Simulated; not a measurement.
# fcc Ag(111) / fcc Au(111) interface, two mixed layers, 2x2: transmission and 2AR, part 2 of 2

Aim: the specific resistance of the fcc Ag(111) / fcc Au(111) interface, two mixed layers, 2x2. Experiment: current-perpendicular-to-plane resistances of sputtered multilayers at 4.2 K give 2AR = 0.1 ± 0.01 fΩ m² (J. Bass, CPP magnetoresistance of magnetic multilayers: a critical review, arXiv:1511.07387 (2015), Table 10). Those interfaces are textured, rough and intermixed over some layers.

unnamed code; plane-wave DFT, PBE, PAW files; ballistic transport by layer matching (Landauer), zero bias.

So far, transmission per spin nearest the Fermi level: step 2 (transmission: mixed layers, first draw) 3.02.

## (4) Transmission: mixed layers, second draw, draw 5

This step: plane-wave DFT, PBE, PAW files; ballistic transport by layer matching (Landauer), zero bias.

System of this step: fcc Ag(111) / fcc Au(111) interface, two mixed layers, 2x2. The cell holds 72 atoms: 36 Ag and 36 Au. Cell: a = 5.773 Å, b = 5.773 Å, c = 42.424 Å, α = 90.0°, β = 90.0°, γ = 120.0°. It derives from Ag and Au. Regions: Ag, 36 atoms (34 Ag and 2 Au); Au, 36 atoms (2 Ag and 34 Au). The structure's axis is c.

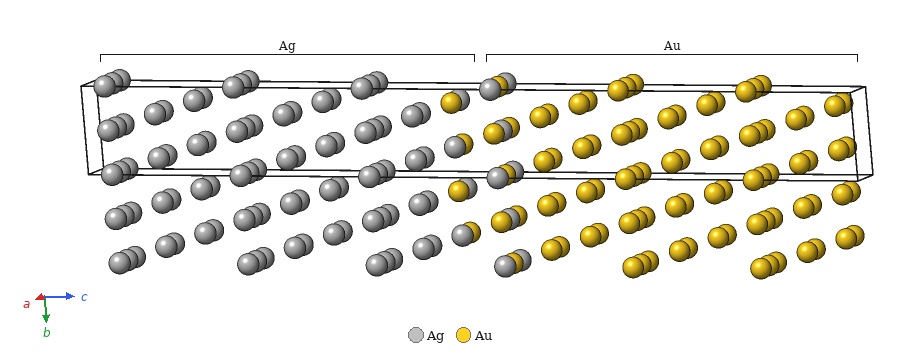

The cell of this step (silver light grey, gold yellow). 1×2×1 cells are drawn. Some periodic images of atoms are drawn too.

input.yaml

```yaml
crystal:
  lattice:
    - [5.7731379597, 0.0, 0.0]
    - [-2.8865689798, 4.9996841326, 0.0]
    - [0.0, 0.0, 42.4238473207]
  atoms:
    - { symbol: Ag, position: [0.0, 0.0, 0.0235716481] }
    - { symbol: Ag, position: [0.0, 0.5, 0.0235716481] }
    - { symbol: Ag, position: [0.5, 0.0, 0.0235716481] }
    - { symbol: Ag, position: [0.5, 0.5, 0.0235716481] }
    - { symbol: Ag, position: [0.1666666667, 0.3333333333, 0.0792894922] }
    - { symbol: Ag, position: [0.1666666667, 0.8333333333, 0.0792894922] }
    - { symbol: Ag, position: [0.6666666667, 0.3333333333, 0.0792894922] }
    - { symbol: Ag, position: [0.6666666667, 0.8333333333, 0.0792894922] }
    - { symbol: Ag, position: [0.3333333333, 0.1666666667, 0.1350073363] }
    - { symbol: Ag, position: [0.3333333333, 0.6666666667, 0.1350073363] }
    - { symbol: Ag, position: [0.8333333333, 0.1666666667, 0.1350073363] }
    - { symbol: Ag, position: [0.8333333333, 0.6666666667, 0.1350073363] }
    - { symbol: Ag, position: [0.0, 0.0, 0.1907251804] }
    - { symbol: Ag, position: [0.0, 0.5, 0.1907251804] }
    - { symbol: Ag, position: [0.5, 0.0, 0.1907251804] }
    - { symbol: Ag, position: [0.5, 0.5, 0.1907251804] }
    - { symbol: Ag, position: [0.1666666667, 0.3333333333, 0.2464430245] }
    - { symbol: Ag, position: [0.1666666667, 0.8333333333, 0.2464430245] }
    - { symbol: Ag, position: [0.6666666667, 0.3333333333, 0.2464430245] }
    - { symbol: Ag, position: [0.6666666667, 0.8333333333, 0.2464430245] }
    - { symbol: Ag, position: [0.3333333333, 0.1666666667, 0.3021608686] }
    - { symbol: Ag, position: [0.3333333333, 0.6666666667, 0.3021608686] }
    - { symbol: Ag, position: [0.8333333333, 0.1666666667, 0.3021608686] }
    - { symbol: Ag, position: [0.8333333333, 0.6666666667, 0.3021608686] }
    - { symbol: Ag, position: [0.0, 0.0, 0.3578787127] }
    - { symbol: Ag, position: [0.0, 0.5, 0.3578787127] }
    - { symbol: Ag, position: [0.5, 0.0, 0.3578787127] }
    - { symbol: Ag, position: [0.5, 0.5, 0.3578787127] }
    - { symbol: Ag, position: [0.1666666667, 0.3333333333, 0.4135965567] }
    - { symbol: Ag, position: [0.1666666667, 0.8333333333, 0.4135965567] }
    - { symbol: Ag, position: [0.6666666667, 0.3333333333, 0.4135965567] }
    - { symbol: Ag, position: [0.6666666667, 0.8333333333, 0.4135965567] }
    - { symbol: Ag, position: [0.3333333333, 0.1666666667, 0.4693144008] }
    - { symbol: Au, position: [0.3333333333, 0.6666666667, 0.4693144008] }
    - { symbol: Au, position: [0.8333333333, 0.1666666667, 0.4693144008] }
    - { symbol: Ag, position: [0.8333333333, 0.6666666667, 0.4693144008] }
    - { symbol: Ag, position: [0.0, 0.0, 0.5248699564] }
    - { symbol: Au, position: [0.0, 0.5, 0.5248699564] }
    - { symbol: Au, position: [0.5, 0.0, 0.5248699564] }
    - { symbol: Ag, position: [0.5, 0.5, 0.5248699564] }
    - { symbol: Au, position: [0.1666666667, 0.3333333333, 0.5802632234] }
    - { symbol: Au, position: [0.1666666667, 0.8333333333, 0.5802632234] }
    - { symbol: Au, position: [0.6666666667, 0.3333333333, 0.5802632234] }
    - { symbol: Au, position: [0.6666666667, 0.8333333333, 0.5802632234] }
    - { symbol: Au, position: [0.3333333333, 0.1666666667, 0.6356564904] }
    - { symbol: Au, position: [0.3333333333, 0.6666666667, 0.6356564904] }
    - { symbol: Au, position: [0.8333333333, 0.1666666667, 0.6356564904] }
    - { symbol: Au, position: [0.8333333333, 0.6666666667, 0.6356564904] }
    - { symbol: Au, position: [0.0, 0.0, 0.6910497575] }
    - { symbol: Au, position: [0.0, 0.5, 0.6910497575] }
    - { symbol: Au, position: [0.5, 0.0, 0.6910497575] }
    - { symbol: Au, position: [0.5, 0.5, 0.6910497575] }
    - { symbol: Au, position: [0.1666666667, 0.3333333333, 0.7464430245] }
    - { symbol: Au, position: [0.1666666667, 0.8333333333, 0.7464430245] }
    - { symbol: Au, position: [0.6666666667, 0.3333333333, 0.7464430245] }
    - { symbol: Au, position: [0.6666666667, 0.8333333333, 0.7464430245] }
    - { symbol: Au, position: [0.3333333333, 0.1666666667, 0.8018362915] }
    - { symbol: Au, position: [0.3333333333, 0.6666666667, 0.8018362915] }
    - { symbol: Au, position: [0.8333333333, 0.1666666667, 0.8018362915] }
    - { symbol: Au, position: [0.8333333333, 0.6666666667, 0.8018362915] }
    - { symbol: Au, position: [0.0, 0.0, 0.8572295585] }
    - { symbol: Au, position: [0.0, 0.5, 0.8572295585] }
    - { symbol: Au, position: [0.5, 0.0, 0.8572295585] }
    - { symbol: Au, position: [0.5, 0.5, 0.8572295585] }
    - { symbol: Au, position: [0.1666666667, 0.3333333333, 0.9126228255] }
    - { symbol: Au, position: [0.1666666667, 0.8333333333, 0.9126228255] }
    - { symbol: Au, position: [0.6666666667, 0.3333333333, 0.9126228255] }
    - { symbol: Au, position: [0.6666666667, 0.8333333333, 0.9126228255] }
    - { symbol: Au, position: [0.3333333333, 0.1666666667, 0.9680160925] }
    - { symbol: Au, position: [0.3333333333, 0.6666666667, 0.9680160925] }
    - { symbol: Au, position: [0.8333333333, 0.1666666667, 0.9680160925] }
    - { symbol: Au, position: [0.8333333333, 0.6666666667, 0.9680160925] }
kpoints:
  mp_grid: { grid: [5, 5, 1] }
hamiltonian:
  xc: pbe
scf:
  occupations: { method: fermi_dirac, width: 0.1 }
output:
  transmission:
    leads: [[12, 16], [52, 56]]
    kmesh: [16, 16]
    e_range: [-0.06, 0.06]
    de: 0.04
  write_potential: true
  write_density: true
  volumetric_format: npy
```

Launch:

```console
dft run input.yaml --threads 16 --pin off --max-ram 28672MiB --backend cpu --events-out ev --progress --plain --runs-dir out
```

Numbers of over 12 decimals in the logs are rounded to 6 here.

The program printed:

```text
[...]
Crystal: 72 atoms, lattice volume = 1224.516 Å³
Basis set: ecut = 420 eV, 24033 PW (Γ)
Bands: 821, of which v1, the nominal top of the filled ones, is band 684 counted from 1 (683 counted from 0)
Symmetry: 4 space group operations
[...]
k-points: 9 of 25 (time reversal used)
[...]
SCF iter   1: F=—  HF=-746635.249671 eV  |F-HF|=—  |Δ(HF+E_count)|=         —  Δρ=4.58e-3  dr2=5.35e1  ethr=1.77e-3  ⟨swp⟩=4.4  Hψ=21969  notcnv=0  defer=494
[...]
SCF iter  11: F=-746634.970674 eV  HF=-746634.970674 eV  |F-HF|=4.28e-8  |Δ(HF+E_count)|=   4.31e-9  Δρ=5.18e-7  dr2=4.39e-8  ethr=7.31e-12  ⟨swp⟩=9.2  Hψ=28718  notcnv=0
SCF 1 converged in 11 iterations: F = -746634.970674 eV  dr2 = 4.39e-8
[...]
transmission: 258 of 2409 steps passed
transmission: 504 of 2409 steps passed
[...]
transmission: 2409 of 2409 steps passed
SCF converged after 11 iterations
Free energy (F): -746634.970674 eV
[...]
Internal energy: -746634.243732 eV  (E = F + TS)
E sigma→0 (E₀):  -746634.607203 eV
Entropy (-TS):   -0.726942 eV (-10.096 meV/atom)
Fermi energy:    19.029708 eV
[...]
--- Band table (eV; the first three rows and the last of 9) ---
  k-point 0: bands = [... 680 lower, 19.2782, 19.6424, 19.6604, 19.6710, 19.7067, 19.7176, 19.7235, 19.9272, ... 133 higher]
  k-point 1: bands = [... 680 lower, 18.8024, 18.8631, 18.8647, 19.0222, 19.0234, 19.1614, 19.1628, 19.3159, ... 133 higher]
  k-point 2: bands = [... 680 lower, 18.7821, 18.8117, 18.8854, 18.8899, 19.0385, 19.0721, 19.0860, 19.1323, ... 133 higher]
  k-point 8: bands = [... 680 lower, 18.7893, 18.7897, 18.8865, 18.8895, 19.0553, 19.0711, 19.0758, 19.1435, ... 133 higher]
--- Transmission ---
  basis      : 253 plane waves across, 33 finite elements along
  points     : 73, standing for a mesh of 16 x 16
[...]
channels       : 3.128906e0 a spin
[...]
channels       : 3.175781e0 a spin
[...]
junction   : crystal 0 to crystal 1, 9.97 to 31.19 Å
    transmission   : 3.031158e0 a spin
[...]
```

It took 9.1 min on 16 threads of Arm Neoverse V2, shared host; peak memory 15 GiB.

Numbers from this step:

| Quantity | Value |
| --- | --- |
| free energy | -746634.9707 eV |
| energy at zero smearing | -746634.6072 eV |
| transmission per spin nearest the Fermi level | 3.031 |
| step of the lead's potential | 1.9 meV |
| step of the upper lead's potential | 1.3 meV |

Per spin. Transmission, zone mean against energy, zero at the Fermi level:

```csv
energy (eV),"transmission, zone mean"
-0.0600,3.02
-0.0200,3.03
0.0200,3.04
0.0600,3.04
```

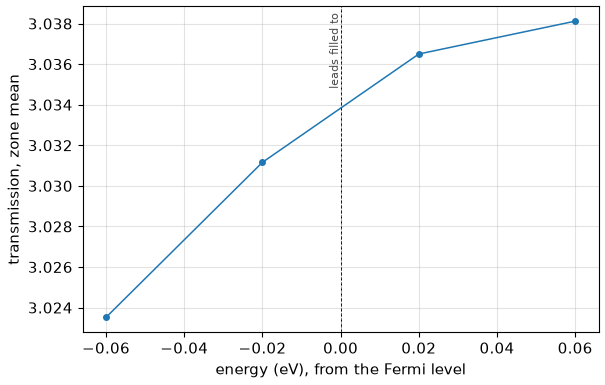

Transmission, zone mean against energy.

Over the solved energies the transmission per spin lies between 3.02 and 3.04, out of 3.13 channels of the lead on average (up to 3.15).

## (5) Resistance: mixed layers, second draw

This step: plane-wave DFT, PBE, PAW files; ballistic transport by layer matching (Landauer), zero bias; specific resistance of one interface, 1/T less the mean of the leads' 1/N.

This step gave:

```
area resistance                                           : 0.04565 fΩ m²
T over the leads' mean channel count                      : 0.9628
twice the interface resistance (2AR, or 2AR* for magnets) : 0.09130 fΩ m²
```

Twice the interface resistance is 0.0913 fΩ m² here, against 0.0985 in the first run; 96.3 % of the two leads' mean channel count pass, 96.0 % before.

## (6) What came out

| Property | Result |
| --- | --- |
| 2AR, mixed layers, first draw | 0.0985 fΩ m² |
| 2AR, mixed layers, second draw | 0.0913 fΩ m² |
| twice the interface resistance (2AR, or 2AR* for magnets), measured | 0.1 fΩ m² at 4.2 K (measured, sputtered multilayers; J. Bass, CPP magnetoresistance of magnetic multilayers: a critical review, arXiv:1511.07387 (2015), Table 10) |

In words: One interface gives 2AR = 0.0985 fΩ m² (mixed layers, first draw). The two draws give 0.099 and 0.091 fΩ m². Against the measured 0.1 fΩ m², mixed layers, first draw gives 0.0985, a ratio of 0.99: good agreement. Earlier muffin-tin calculations for two mixed layers gave 0.13 fΩ m² (same review, Table 14). The formula assumes diffuse scattering between interfaces; layers sit on ideal sites at each metal's own atomic volume. Spin-orbit coupling is left out, which matters for Au.

[Logs are printed without paths, hosts, clocks, repeated set-up lines and the standing remarks that a program may print on its own settings, such as how far it seeks lower states.]

[Hosts, paths, dates, database ids (printed as entryN), source tags and the programs' standing remarks are cut or masked in the printed files.]
